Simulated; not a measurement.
# The band structure of BiTeI

BiTeI, trigonal, space group P3m1 (No. 156), with a = 4.339 Å and c = 6.854 Å. The bands below were calculated with the LDA functional (a plane-wave cutoff of 420 eV and 6 × 6 × 4 k-points). Dots are the computed points. Zero is the top of the valence band.

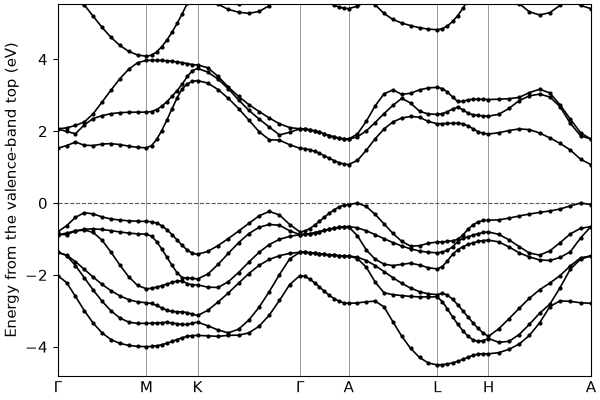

**Where on the path is the highest filled state?** Between A and H (about 10 % of the way from A). Another maximum, between A and L (about 10 % of the way from A), lies only 2 meV lower.

**Where is the bottom of the conduction band?** At A.

**Is the gap on this path direct, and how large is it?** Indirect, 1.07 eV; the smallest vertical gap is 1.11 eV.

Gaps from LDA tend to fall short of measured ones, often by a third or more. The run leaves out spin–orbit coupling, which for Bi and I splits and shifts bands noticeably.

The run (SCF and bands, LDA, BiTeI, 3 atoms, k-mesh 6×6×4, cutoff 420 eV) took 13 s on 1 × NVIDIA H100 80GB HBM3 (shared by up to 6 runs) with 3 threads of AMD EPYC 7R13 (Zen 3), shared host.
